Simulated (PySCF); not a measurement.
## Pd: 7 runs along one coordinate

System: Pd (Fm-3m, 1 atom in the cell).
Method: Kohn-Sham DFT of a periodic cell in Gaussian orbitals, PBE, DZVP-MOLOPT-SR/GTH-PBE, no spin polarisation (PySCF 2.14.0).

The 7 runs differ only in the geometry, by an even scaling of the cell at fixed fractional positions. The structure derives from an entry of the Crystallography Open Database.

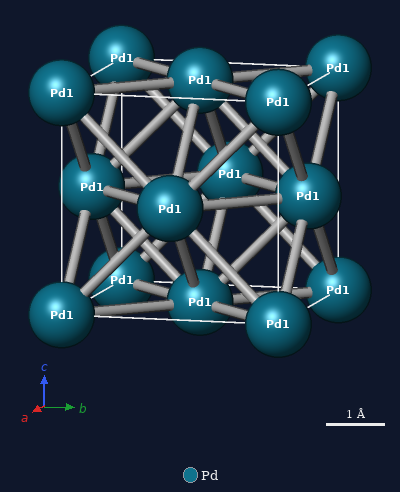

Figure 1. The structure of run 4 (ball-and-stick view of the cell 4 times as large as that of the calculation, set on its symmetry axes, seen slightly off an axis; atoms are numbered from 1 in the order of the input). An atom can appear more than once, as a periodic image.

### Input of run 4
```python
import json
import numpy as np
from pyscf.pbc import gto, scf, dft, df

cell = gto.Cell()
cell.a = '''
  0.0000000000    1.9465000000    1.9465000000
  1.9465000000    0.0000000000    1.9465000000
  1.9465000000    1.9465000000    0.0000000000'''
cell.atom = '''
Pd   0.0000000000    0.0000000000    0.0000000000'''
cell.unit = 'A'
cell.basis = 'DZVP-MOLOPT-SR-GTH-q18'
cell.pseudo = 'GTH-PBE-q18'
cell.ke_cutoff = 102  # hartree
cell.exp_to_discard = 0.02
cell.precision = 1e-08
cell.space_group_symmetry = True
cell.symmorphic = False
cell.max_memory = 5880  # MB
cell.verbose = 4
cell.build()

res = {}
kpts = cell.make_kpts([5, 5, 5], space_group_symmetry=True, time_reversal_symmetry=True)
cell.space_group_symmetry = False  # the mesh holds the operations; no search on the supercells of the integral code
mf = dft.KRKS(cell, kpts, xc='pbe')
mf = mf.multigrid_numint()
mf = mf.smearing(sigma=0.00183747, method='fermi')  # hartree
mf.conv_tol = 1e-07
mf.max_cycle = 60

mf.kernel()
res.update(converged=bool(mf.converged), e_tot=mf.e_tot, nelec=cell.nelectron, nao=cell.nao, mesh=list(map(int, cell.mesh)), a=cell.lattice_vectors().tolist(), coords=cell.atom_coords().tolist(),
           mo_energy=[np.real(x).tolist() for x in mf.mo_energy], mo_occ=[np.real(x).tolist() for x in mf.mo_occ])
res.update(e_free=mf.e_free, e_zero=mf.e_zero)
res.update(kpts=kpts.kpts_scaled_ibz.tolist(), weights=kpts.weights_ibz.tolist())
res['parts'] = {k: float(np.real(v)) for k, v in mf.scf_summary.items() if np.isscalar(v)}
json.dump(res, open('results.json', 'w'))
if not mf.converged:
    raise SystemExit('SCF not converged')

print('levels (eV)')
for i, kp in enumerate(res['kpts'][:40]):
    print('k %7.4f %7.4f %7.4f  ' % tuple(kp), ' '.join('%.3f' % (x * 27.211386) for x in res['mo_energy'][i][:14]))

mf = mf.to_khf()  # unfold to the whole mesh
kpts = mf.kpts
# Mulliken populations
dm, s = np.asarray(mf.make_rdm1()), np.asarray(mf.get_ovlp())
sites = cell.aoslice_by_atom()[:, 2:]
tot = np.einsum('kij,kji->i', dm, s).real / len(kpts)
res['mulliken'] = [cell.atom_charge(i) - tot[a0:a1].sum() for i, (a0, a1) in enumerate(sites)]
print('Mulliken charges', np.round(res['mulliken'], 5))
res['done'] = True
json.dump(res, open('results.json', 'w'))
```

Command:
```bash
OMP_NUM_THREADS=4 python -u run.py > log
```

Run 3 differs from it as follows:
```diff
-  0.0000000000    1.9465000000    1.9465000000
-  1.9465000000    0.0000000000    1.9465000000
-  1.9465000000    1.9465000000    0.0000000000'''
+  0.0000000000    1.9334358480    1.9334358480
+  1.9334358480    0.0000000000    1.9334358480
+  1.9334358480    1.9334358480    0.0000000000'''
```

### Results, with one run withheld

| run | volume per atom (Å³) | free energy per atom, from the lowest run given (meV) |
| --- | --- | --- |
| 1 | 13.865 | 138.95 |
| 2 | 14.160 | 92.95 |
| 3 | 14.455 | ? |
| 4 | 14.750 | 31.61 |
| 5 | 15.045 | 13.98 |
| 6 | 15.340 | 3.70 |
| 7 | 15.635 | 0.00 |

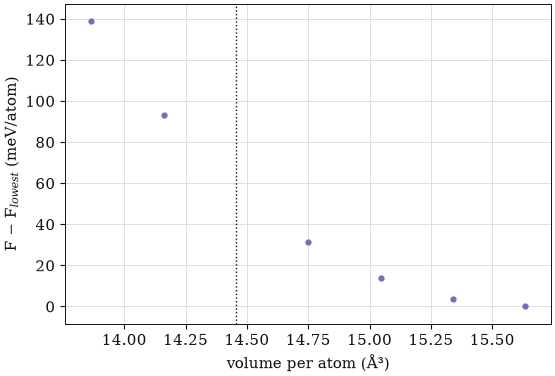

Figure 2. Free energy per atom of the runs given; the dotted line marks run 3.

Estimate the energy of run 3 from the others.

A cubic polynomial in V^(−2/3) (the Birch–Murnaghan form), fitted to the 6 runs given, misses them by at most 0.01 meV per atom. With x = V^(−2/3) − 0.16606 Å⁻², it reads F = 29.625 + 9440.7 x + 7.7113e+05 x² + 3.1938e+06 x³ (meV per atom). At run 3 it gives 57.58 meV per atom, and the run itself gives 57.57. The fit has no minimum inside this range.

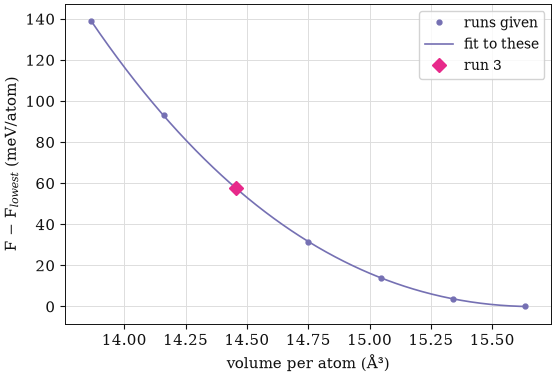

Figure 3. The fit and the withheld run.

### Output, shortened to warnings, some set-up lines, iterations and results (run 3)
```
k-points in IBZ                         weights
[...]
cycle= 1 E= -127.122961973524  delta_E= 0.252  |g|= 1.38  |ddm|= 6.48
cycle= 2 E= -126.970679582042  delta_E= 0.152  |g|=    2  |ddm|= 10.3
cycle= 3 E= -127.247264428723  delta_E= -0.277  |g|= 0.0128  |ddm|= 6.43
cycle= 4 E= -127.247281799716  delta_E= -1.74e-05  |g|= 0.0114  |ddm|= 0.0611
cycle= 5 E= -127.247288898275  delta_E= -7.1e-06  |g|= 0.00078  |ddm|= 0.0327
cycle= 6 E= -127.247288810801  delta_E= 8.75e-08  |g|= 9.4e-07  |ddm|= 0.00245
    sigma = 0.00183747  Optimized mu = 0.757015661315  entropy = 0.641925378139
nelec by numeric integration = 17.999999999999982
    Total E(T) = -127.247288812081  Free energy = -127.248468330705  E0 = -127.247878571393
Extra cycle  E= -127.247288812081  delta_E= -1.28e-09  |g|= 1.31e-06  |ddm|= 1.31e-05
converged SCF energy = -127.247288812081
levels (eV)
k  0.0000  0.0000  0.0000   -68.066 -29.356 -29.356 -29.356 13.446 17.707 17.707 17.707 19.385 19.385 49.984 49.984 49.984 56.206
k  0.6000  0.6000  0.0000   -68.002 -29.735 -29.505 -29.505 15.301 15.552 20.485 20.525 20.525 22.129 34.426 36.055 36.055 43.655
k  0.6000  0.6000  0.6000   -68.018 -29.756 -29.413 -29.413 15.253 17.742 17.742 20.226 20.387 20.387 30.226 45.188 45.188 52.061
k  0.8000  0.4000  0.4000   -67.996 -29.727 -29.587 -29.499 15.546 16.010 19.118 19.946 20.662 26.865 31.019 31.999 36.860 48.833
k  0.8000  0.6000  0.4000   -68.000 -29.691 -29.591 -29.493 16.302 16.604 17.532 19.497 20.509 25.886 32.104 33.313 35.494 50.884
k  0.8000  0.8000  0.0000   -68.041 -29.505 -29.413 -29.413 15.078 16.795 18.585 18.585 18.649 19.784 42.319 42.319 43.697 45.769
k  0.8000  0.8000  0.2000   -68.016 -29.683 -29.471 -29.453 15.875 16.841 17.936 18.742 20.557 21.631 33.360 39.898 39.912 46.415
k  0.8000  0.8000  0.4000   -68.006 -29.740 -29.529 -29.442 16.010 17.090 18.296 18.435 20.318 24.946 28.788 37.019 41.838 48.905
k  0.8000  0.8000  0.6000   -68.026 -29.626 -29.481 -29.396 16.155 16.973 17.802 18.667 18.825 21.333 36.459 36.632 47.865 49.831
k  0.8000  0.8000  0.8000   -68.048 -29.511 -29.378 -29.378 14.651 17.468 18.016 18.016 19.368 19.368 38.843 47.652 47.652 55.553
Mulliken charges [0.]
```

Notes: Points of doubt noted for this run: coarse mesh. The k-point mesh is coarse for a cell of this size, so the results may not be converged.

Time and hardware: 7 timed runs behind this took 13 to 18 s of wall time each (median 15 s), on 4 threads of Intel Xeon 6975P-C (Granite Rapids). The hosts were shared with other jobs.
